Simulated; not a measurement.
# Effective band structure of ZrB with random displacements of 0.08 Å

How much of the parent's band structure survives atomic motion in ZrB with random displacements of 0.08 Å?

Program: an electronic-structure code. Level of theory: DFT, r2SCAN, plane-wave PAW, default files, scalar-relativistic. Results are calculated unless marked as measured.

## 1. The structure

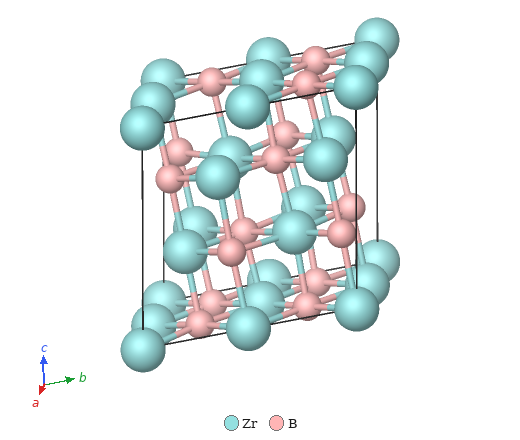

The cell as given, slightly off an axis (zirconium light teal, boron pink). Bonds to atoms that aren't drawn are left out. Some periodic images of atoms are drawn too.

## 2. Effective bands

The supercell folds the bands of 12 small cells together. Projecting each state on the small cell's wave vectors undoes that and gives the initial-state part of what angle-resolved photoemission maps, without matrix elements.

Contents of input.yaml:

```yaml
crystal:
  lattice:
    - [-4.65, 0.0, 4.65]
    - [-4.65, 0.0, -4.65]
    - [-2.325, -6.975, 0.0]
  atoms:
    - { symbol: Zr, position: [0.3414970785, 0.8293320369, 0.657662502] }
    - { symbol: Zr, position: [0.16608857, 0.6713270286, 0.3353064691] }
    - { symbol: Zr, position: [0.0007870395, 0.4933682935, 0.0003712553] }
    - { symbol: Zr, position: [0.3446224584, 0.3455803101, 0.6562930769] }
    - { symbol: Zr, position: [0.1611787394, 0.1649442906, 0.3342376672] }
    - { symbol: Zr, position: [0.9980590989, 7.08095e-05, 0.9945401221] }
    - { symbol: Zr, position: [0.8309047956, 0.839549809, 0.6621260126] }
    - { symbol: Zr, position: [0.6715113347, 0.6781720033, 0.3307177877] }
    - { symbol: Zr, position: [0.505867328, 0.5105119315, 0.0053906134] }
    - { symbol: Zr, position: [0.8369705275, 0.3366066073, 0.6765496709] }
    - { symbol: Zr, position: [0.6581315376, 0.1655176085, 0.3348771196] }
    - { symbol: Zr, position: [0.49778533, 0.0007653077, 0.9952505085] }
    - { symbol: B, position: [0.4146602239, 0.4167159031, 0.326427476] }
    - { symbol: B, position: [0.2558452422, 0.2533863932, 0.9976978791] }
    - { symbol: B, position: [0.0724636564, 0.0790353967, 0.6751730817] }
    - { symbol: B, position: [0.4185866807, 0.917330818, 0.3448158731] }
    - { symbol: B, position: [0.2530373815, 0.7392738768, 0.0048922222] }
    - { symbol: B, position: [0.0822849558, 0.5782948363, 0.6625122182] }
    - { symbol: B, position: [0.912764359, 0.4066662523, 0.342153622] }
    - { symbol: B, position: [0.7458034147, 0.2423563967, 0.0117057238] }
    - { symbol: B, position: [0.5836902561, 0.0880514203, 0.6614914714] }
    - { symbol: B, position: [0.9129729312, 0.9216767578, 0.3310629916] }
    - { symbol: B, position: [0.7492992246, 0.7444074401, 0.0006950598] }
    - { symbol: B, position: [0.590728913, 0.5847174975, 0.6594739068] }
kpoints:
  mp_grid: { grid: [6, 6, 4] }
scf:
  occupations: { method: fermi_dirac, width: 0.05 }
  n_extra_bands: 25
hamiltonian:
  xc: r2scan
  pseudopotentials: { kind: paw }
output:
  forces: true
  stress: true
  dos:
    projected:
      site_lists:
        Zr: [0, 1, 2, 3, 4, 5, 6, 7, 8, 9, 10, 11]
        B: [12, 13, 14, 15, 16, 17, 18, 19, 20, 21, 22, 23]
    de: 0.05
    e_range: [-30, 12]
    method: { smearing: { sigma: 0.1, scheme: gaussian } }
  eigenstates:
    kpoints:
      - [0.0, 0.0, 0.0]
      - [0.0, 0.0, -0.15]
      - [0.0, 0.0, -0.3]
      - [0.0, 0.0, -0.45]
      - [0.0, 0.0, 0.4]
      - [0.0, 0.0, 0.25]
      # [... 33 more points ...]
      - [-0.25, -0.25, 0.375]
      - [-0.125, -0.125, 0.4375]
    e_range: [-9.0, 4.0]
    unfold: { supercell_matrix: [[2, 0, -2], [0, -2, 0], [-1, 1, -2]] }
```

Launch:

```bash
> dft run input.yaml --threads 4 --pin off --max-ram 10240MiB --backend cpu --events-out ev --progress --plain --runs-dir out
```

Numbers of over 12 decimals in the logs are rounded to 6 here.

The log of the run:

```text
scf.n_extra_bands = 25 over 90 filled bands (N_el = 180.0): the run solves 115 bands
Engine: dft, x86_64-unknown-linux-gnu
Pseudopotentials: kind: paw
Pseudopotential: Zr, paw, valence charge 12, recommended cutoff 500 eV (meta_gga), Zr.paw
Pseudopotential: B, paw, valence charge 3, recommended cutoff 500 eV (meta_gga), B.paw
Functional definition: r2SCAN
  parameter k0 = 0.174
  parameter k1 = 0.065
  parameter a1 = 4.9479
  exchange = r2scan_x(k0 = k0, k1 = k1, a1 = a1)
  correlation = r2scan_c
Crystal: 24 atoms, lattice volume = 301.634 Å³
Basis set: ecut = 500 eV, 7621 PW (Γ), exchange–correlation on 192×192×216 points (64 copies of the dense FFT grid, shifted against one another)
Bands: 115, of which v1, the nominal top of the filled ones, is band 90 counted from 1 (89 counted from 0)
Symmetry: 1 space group operations
Space group: P1 (ITA 1), of the structure as read, at distance tolerance 6.7e-5 Å
k-points: 76 of 144 (time reversal used)
Non-local potential: Zr, projectors of the file, l = 0: 3, l = 1: 2, l = 2: 2, l = 3: 2
Non-local potential: B, projectors of the file, l = 0: 2, l = 1: 2, l = 2: 1
PAW form: soft (Blöchl's): semilocal exchange-correlation on the pseudo side does not see the compensation charge
PAW frozen core: Zr, regenerated for the run's functional (the file was generated under x = pbe(κ = 0.804, μ = 0.219515), c = pbe(β = 0.066725))
PAW frozen core: B, regenerated for the run's functional (the file was generated under x = pbe(κ = 0.804, μ = 0.219515), c = pbe(β = 0.066725))
PAW one-centre angular grid: Zr, 590 points (default); XC on 160 Gauss nodes
PAW one-centre angular grid: B, 302 points (default); XC on 160 Gauss nodes
Initial density: superposition of atomic densities (neutral atoms: chi_scale 0, normalization atom), corrected by the library's trained network
Initial wavefunctions: pseudopotential atomic-orbital guess
Functional: x = r2scan, c = r2scan; τ floored in thin density (d = 2e-4 eV/Å³)
SCF iter   1: F=—  HF=-52222.709244 eV  |F-HF|=—  |Δ(HF+E_count)|=         —  Δρ=6.76e-3  dr2=1.69e-1  dr2_τ=1.38e0  ethr=1.77e-3  ⟨swp⟩=4.2  Hψ=32593  notcnv=0  defer=853
preconditioner: auto → Kerker (q_TF=auto, 2.503 Å⁻¹)  [metal: Δε(μ)=0.001 eV  Ē_g=16.862 eV  σ=0.050 eV  W_gap=0.00  n_scr=82 (ndim 8)  ℏωp=26.7 eV  f_vac=0.000  D(μ)=11.68/eV (n_scr^D=86)]
SCF iter   2: F=—  HF=-52223.381572 eV  |F-HF|=—  |Δ(HF+E_count)|=   6.72e-1  Δρ=4.70e-3  dr2=5.79e-2  dr2_τ=2.06e-3  ethr=9.36e-5  ⟨swp⟩=2.0  Hψ=17810  notcnv=0  defer=1038
SCF iter   3: F=—  HF=-52223.388978 eV  |F-HF|=—  |Δ(HF+E_count)|=   7.41e-3  Δρ=8.97e-4  dr2=3.02e-3  dr2_τ=1.26e-3  ethr=3.22e-5  ⟨swp⟩=2.0  Hψ=14488  notcnv=0  defer=1038
SCF iter   4: F=—  HF=-52223.389816 eV  |F-HF|=—  |Δ(HF+E_count)|=   8.38e-4  Δρ=4.23e-4  dr2=5.70e-4  dr2_τ=1.83e-5  ethr=1.68e-6  ⟨swp⟩=2.6  Hψ=10812  notcnv=0  defer=1038
SCF iter   5: F=—  HF=-52223.389978 eV  |F-HF|=—  |Δ(HF+E_count)|=   1.62e-4  Δρ=1.07e-4  dr2=6.20e-5  dr2_τ=3.65e-6  ethr=3.17e-7  ⟨swp⟩=2.0  Hψ=10745  notcnv=0  defer=1038
SCF iter   6: F=—  HF=-52223.390532 eV  |F-HF|=—  |Δ(HF+E_count)|=   5.54e-4  Δρ=4.17e-5  dr2=6.81e-6  dr2_τ=3.73e-7  ethr=3.44e-8  ⟨swp⟩=2.0  Hψ=11130  notcnv=0  defer=1038
SCF iter   7: F=—  HF=-52223.390533 eV  |F-HF|=—  |Δ(HF+E_count)|=   1.46e-6  Δρ=1.62e-5  dr2=6.84e-7  dr2_τ=2.81e-8  ethr=3.78e-9  ⟨swp⟩=2.0  Hψ=10890  notcnv=0  defer=1038
SCF iter   8: F=-52223.390534 eV  HF=-52223.390534 eV  |F-HF|=4.80e-10  |Δ(HF+E_count)|=   3.09e-7  Δρ=4.45e-6  dr2=6.90e-8  dr2_τ=3.65e-9  ethr=5.56e-11  ⟨swp⟩=11.4  Hψ=40836  notcnv=0
SCF 1 converged in 8 iterations: F = -52223.390534 eV  dr2 = 6.90e-8
  greatest PAW one-centre occupation: 0.989 electrons in one spin orbital (limit 2), on the Zr atom at site 0 (counted from 0), in its partial waves of l = 1
NSCF: frozen V_eff on 41 k-points
SCF converged after 8 iterations
Free energy (F): -52223.390534 eV
Harris-Foulkes:  -52223.390534 eV  (|F-HF|=4.80e-10)
Internal energy: -52223.295607 eV  (E = F + TS)
E sigma→0 (E₀):  -52223.343070 eV
Entropy (-TS):   -0.094927 eV (-3.955 meV/atom)
Fermi energy:    14.569696 eV
--- Per-component energies (eV) ---
  E_band       = -627.461836
  E_kinetic    = 4660.397271
  E_local      = -6740.944831  (includes V_loc(G=0)·N_el)
  E_nonlocal   = 1104.312278
  E_hartree    = 2130.160050
  E_xc         = -2279.309523
  E_vxc        = -3077.241805  (∫ρ·V_xc dr)
  E_paw        = -36616.605117  (= ΣΔE_a)
  E_vpaw       = -1008.701769  (= ΣTr[D̂ρ^β])
  E_aug_tail   = 0.000103  (compensation charges beyond the density's cutoff)
  E_vtau       = 174.399909  (kinetic-family band-sum trace: ∫τ·v_τ [+ j·A + Jᵃ·Aᵃ] dr)
  E_ewald      = -14479.107633
  E_core_change = -2.198204  (= ΣΔE_core)
  E_smearing   = -0.094927  (= −TS)
  E_closure    = -0.000000  (closes the sum)
  Σ components = -52223.390534   (vs F -52223.390534, Δ=0.00e0)
--- Forces (eV/Å), atoms counted from 1 ---
  atom   1  Zr     0.04043034    -2.12799975    -1.29760808
  atom   2  Zr     0.38237288     0.46066817    -0.01094930
  atom   3  Zr    -0.58339397    -0.05692916    -0.62547549
  atom   4  Zr     1.46916920    -1.08660150     0.09850416
  atom   5  Zr    -0.68948514     0.06845364     0.46979616
  atom   6  Zr    -0.55368752    -1.04724982     0.72009571
  atom   7  Zr     0.01734165    -0.50679083     0.85681344
  atom   8  Zr     1.29977217     0.12832555     0.72562906
  atom   9  Zr     1.87466723     1.42927175     0.88128482
  atom  10  Zr     1.12916535     0.71246536    -0.24484106
  atom  11  Zr    -1.02364382     0.16023565     0.19685487
  atom  12  Zr    -0.18127817    -0.61125131     0.22084369
  atom  13  B     -0.26865166    -0.45402321    -0.21128610
  atom  14  B      0.06237329     0.21554263     0.00120457
  atom  15  B     -0.89809488     0.87295295     0.60313108
  atom  16  B      0.63006315     1.48987471    -0.44594791
  atom  17  B     -0.01959565     0.51808582    -0.92304111
  atom  18  B     -0.72874909    -0.45366024    -0.35655244
  atom  19  B     -0.25318410     0.18218235    -0.56141568
  atom  20  B     -0.11716327     0.48208689    -0.33383739
  atom  21  B     -0.15064299    -0.37168995    -0.09332959
  atom  22  B     -0.35279608     0.35523261     0.20968421
  atom  23  B     -0.80301158     0.37686338    -0.01855359
  atom  24  B     -0.28194418    -0.73607581     0.13900389
  max |Σ_I F_I| component: 3.32e-5 eV/Å
--- Stress (GPa, compression-positive) ---
       37.491752      -0.128889       0.090955
       -0.128889      37.868005      -0.032417
        0.090955      -0.032417      36.887185
  P = ⅓ Tr σ = 37.4156 GPa (374.156 kbar)
--- Band table (eV; the first three rows and the last of 76) ---
  k-point 0: bands = [... 86 lower, 14.0749, 14.1825, 14.2963, 14.3152, 16.4151, 16.4883, 16.5167, 16.5402, ... 21 higher]
  k-point 1: bands = [... 86 lower, 14.0386, 14.0749, 14.7536, 15.8378, 15.9592, 16.0547, 16.1643, 16.2197, ... 21 higher]
  k-point 2: bands = [... 86 lower, 14.1320, 14.1755, 14.3121, 14.4073, 15.5270, 15.5985, 16.1393, 16.1739, ... 21 higher]
  k-point 75: bands = [... 86 lower, 13.9885, 14.0233, 14.0614, 14.1049, 14.1539, 14.2031, 14.3440, 14.4368, ... 21 higher]
```

Run time: 3.2 min. Hardware: 4 threads of AMD EPYC 7B13 (Zen 3), shared host; peak memory 3.4 GiB.

This step gave:

- free energy: -52223.3905 eV
- energy at zero smearing: -52223.3431 eV
- smearing term TS: 0.09493 eV
- Fermi energy: 14.57 eV
- symmetry operations: 1
- pressure: 37.42 GPa
- zero of energy: Fermi level
- share of occupied states in no projected shell: 0.0021 of the occupied states in the window
- DOS at the Fermi level: 11.48 states/eV/cell

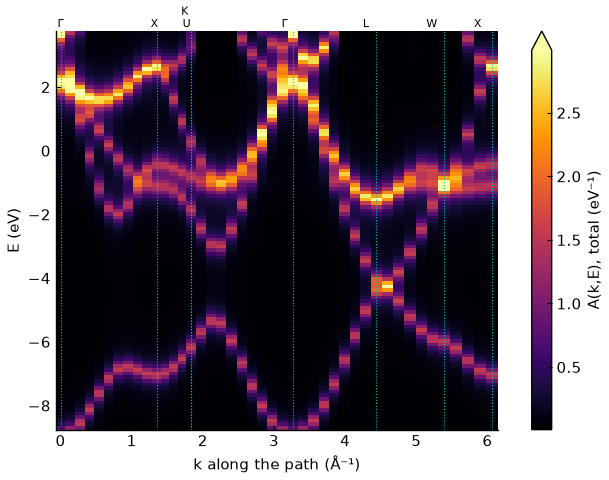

A(k,E), total over k along the path and E. Zero: Fermi level.

Peaks of A(k,E) at the labelled points: for each region the eleven nearest the zero at most, each over 6 % of that point's highest, and the highest may be left out; weight and spread sum the levels within three half widths or 0.3 eV, so near peaks share levels. Peaks of the spectral function:

```
point  weight on  E (eV)  A (1/eV)  weight near the peak  rms spread of levels (eV)
    Γ      total    2.16     3.757                 2.944                      0.167
    X      total   -7.04     1.574                 0.986                      0.002
    X      total    -1.1     1.526                  1.05                      0.151
    X      total   -0.44     1.552                 1.137                       0.21
    X      total    2.64     3.049                 1.924                      0.016
    U      total   -6.18     1.523                 0.993                      0.058
    U      total   -1.84     1.538                 0.977                      0.098
    U      total    -0.8     1.517                 1.052                       0.14
    U      total    0.28     1.445                 0.978                      0.106
    U      total    3.24     0.842                 0.847                      0.226
    K      total   -6.16     1.555                 0.991                      0.051
    K      total   -1.86     1.554                 0.957                      0.084
    K      total   -0.82     1.559                 1.056                      0.127
    K      total    0.28     1.498                 0.972                      0.115
    K      total    3.26     1.123                 0.956                      0.194
    L      total   -4.38     2.012                 1.964                       0.17
    L      total   -4.08     1.993                 1.964                       0.17
    L      total   -1.52      2.97                 1.969                        0.1
    W      total      -6     1.568                 0.996                      0.053
    W      total   -1.08      3.75                 2.899                      0.125
```

The DOS has structure finer than the step of the table below, so its rows give means over 2.5 eV, whole bins alone (the curve runs from -28.2 to 5.17 eV). Peaks (eV: height): total -26.23: 71.0, -25.62: 107, -5.92: 13.9, -1.02: 52.5; Zr 4d -5.92: 5.21, -1.02: 26.5; B 2p -26.23: 3.25, -1.93: 6.06, -1.02: 22.3; B 2s -26.23: 1.56, -5.92: 6.13, -5.33: 5.66, -1.02: 1.10; Zr 5s -7.72: 1.66, -6.62: 1.88, -6.33: 1.66, -2.42: 0.891.

* holds the states left over by the projection beside any projected weight of its own. DOS against E, zero at the Fermi level; means over each step; values in states/eV/cell:

```
E (eV)   total  Zr 4d    B 2p     B 2s   Zr 5s  Zr 5p*  Zr 4p
 -25.0    24.7  0.133   0.626    0.148  0.0989       0   23.7
 -22.5       0      0       0        0       0       0      0
 -20.0       0      0       0        0       0       0      0
 -17.5       0      0       0        0       0       0      0
 -15.0       0      0       0        0       0       0      0
 -12.5       0      0       0        0       0       0      0
 -10.0  0.0256      0  2.1e-4  0.00715  0.0181  1.7e-4      0
  -7.5    3.94  0.994   0.197     1.47    1.14   0.145      0
  -5.0    5.88   2.04   0.355     2.71   0.493   0.278      0
  -2.5    9.15   4.08    3.85    0.433   0.532   0.259      0
   0.0    18.3   9.47    7.80    0.286  0.0910   0.620      0
   2.5    6.01   3.44    2.24    0.101  0.0297   0.196      0
```

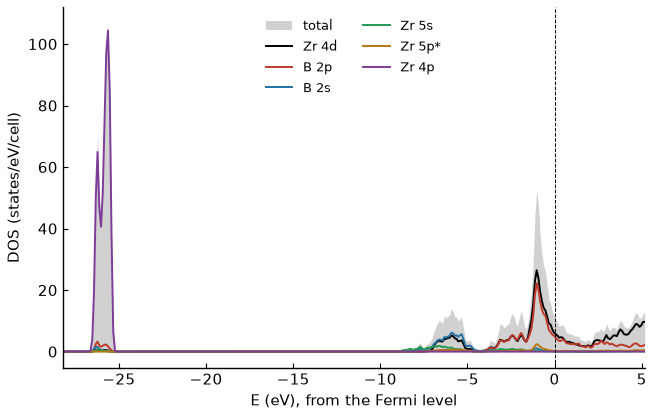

DOS against E.

Simulated valence spectra by photon energy, shown to 13 eV, since a deeper line would dwarf them at some energies; the 100 % can be that line's tail at the edge; this run's widths, added to any smearing of the DOS itself: Gaussian 0.1 eV, Lorentzian 0.2 eV plus 0.08 an eV of depth. Table of intensity by binding energy, zero at the Fermi level; values in % of the maximum within 13 eV:

```
binding energy (eV)  21.2 eV  40.8 eV  1486.7 eV  2150 eV  9251.7 eV
                 -1     1.97     2.18       2.77     3.09       6.24
                  0     23.7     23.8       24.4     24.6       26.5
                  1     98.9     98.9       98.9     98.9       98.9
                  2     27.3     28.4       28.2     29.1       44.9
                  3     18.0     19.3       19.9     21.0       38.5
                  4     5.63     6.91       7.74     8.53       19.0
                  5     9.27     13.1       14.1     15.3       32.6
                  6     18.0     24.0       26.9     29.0       63.6
                  7     8.11     11.5       14.5     16.7       53.6
                  8     1.93     3.49       5.79     7.48       33.2
                  9    0.773     1.62       3.45     4.58       18.4
                 10    0.424     1.08       2.86     3.86       14.0
                 11    0.280    0.945       2.90     3.98       14.3
                 12        -    0.925       3.15     4.36       15.7
```

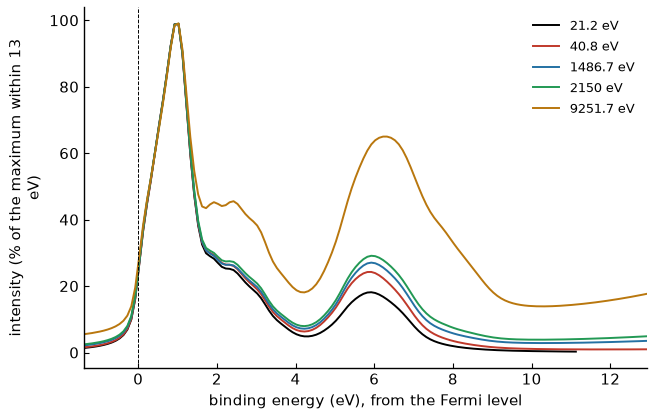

Intensity against binding energy.

Maxima picked by a test of local sharpness, so broad peaks and shoulders can be missing; peaks within 0.45 eV of a curve's cut are left out. Valence peaks, by row:

```
photon energy (eV)  binding energy (eV)  height (% of the maximum within 13 eV)  main shell  its share (%)
              21.2                  5.9                                   18.16       Zr 4d          82.08
              21.2                    1                                     100       Zr 4d          80.17
              40.8                25.85                                   93.94       Zr 4p          98.08
              40.8                  5.9                                    24.3       Zr 4d          54.53
              40.8                    1                                     100       Zr 4d          71.25
              1487                25.85                                   403.9       Zr 4p          99.75
              1487                 5.95                                   27.06       Zr 4d          65.86
              1487                    1                                     100       Zr 4d          95.93
              2150                25.85                                   571.4       Zr 4p           99.8
              2150                 5.95                                   29.14       Zr 4d          60.39
              2150                    1                                     100       Zr 4d          94.73
              9252                25.85                                    2093       Zr 4p          99.84
              9252                  6.3                                   65.04       Zr 5s          52.25
              9252                  2.4                                    45.6       Zr 4d          41.42
              9252                 1.95                                   45.26       Zr 4d          46.72
              9252                    1                                     100       Zr 4d          79.21
```

The intensity has structure finer than the step of the table below, so its rows give means over 2.5 eV, whole bins alone (the curve runs from -28.2 to 1.38 eV). Peaks (eV: height): Zr L-beta2 -0.93: 100.0; B K -0.93: 99.3; B K, E along x -0.93: 99.0; B K, E along y -0.93: 100; B K, E along z -0.93: 98.7.

Shapes are the site's partial DOS without matrix elements, which overweights lines from ligand s bands. The intensity by emission energy less the core level's binding energy, zero at the Fermi level; means over each step; values in % of the unpolarised maximum:

```
emission energy less the core level's binding energy (eV)  Zr L-beta2     B K  B K, E along x  B K, E along y  B K, E along z
                                                    -25.0       0.951    2.12            2.12            2.12            2.11
                                                    -22.5       0.548   0.372           0.372           0.373           0.371
                                                    -20.0       0.520   0.135           0.135           0.136           0.135
                                                    -17.5       0.650  0.0814          0.0814          0.0815          0.0812
                                                    -15.0       0.935  0.0685          0.0685          0.0685          0.0684
                                                    -12.5        1.56  0.0795          0.0794          0.0794          0.0795
                                                    -10.0        3.43   0.154           0.154           0.154           0.154
                                                     -7.5        14.5    1.29            1.29            1.29            1.29
                                                     -5.0        25.8    2.78            2.78            2.78            2.79
                                                     -2.5        54.6    24.5            24.4            24.3            24.7
                                                      0.0        61.4    35.9            35.5            35.9            35.4
```

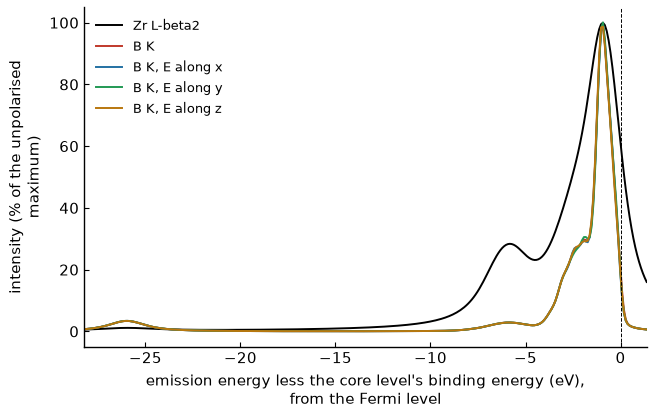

Intensity against emission energy less the core level's binding energy.

Window up to 5.2 eV. Shell moments, by row:

```
element  shell  occupied states an atom  centre of occupied part (eV)  rms width of occupied part (eV)  centre up to the window's top (eV)  rms width up to the window's top (eV)
      B     2s                    1.068                        -6.548                            4.893                              -6.022                                  5.265
      B     2p                    2.374                        -3.254                             6.35                              -1.524                                  5.954
     Zr     5s                    0.497                         -6.66                            5.076                               -6.23                                  5.386
     Zr     4p                    5.715                        -25.85                           0.2924                              -25.85                                 0.2924
     Zr    5p*                   0.2538                        -2.902                            2.387                              -1.227                                  3.461
     Zr     4d                    3.091                        -2.497                            3.252                             -0.2563                                  3.874
```

(Continued in part 2 of 2.)

[Logs are printed without paths, hosts, clocks, repeated set-up lines and the standing remarks that a program may print on its own settings, such as how far it seeks lower states.]

[Hosts, paths, dates, database ids (printed as entryN), source tags and the programs' standing remarks are cut or masked in the printed files.]

[Maps of the electrostatic potential energy from the program leave out the sawtooth potential of an applied field or a dipole correction, so their vacuum need not be flat; work functions include it.]
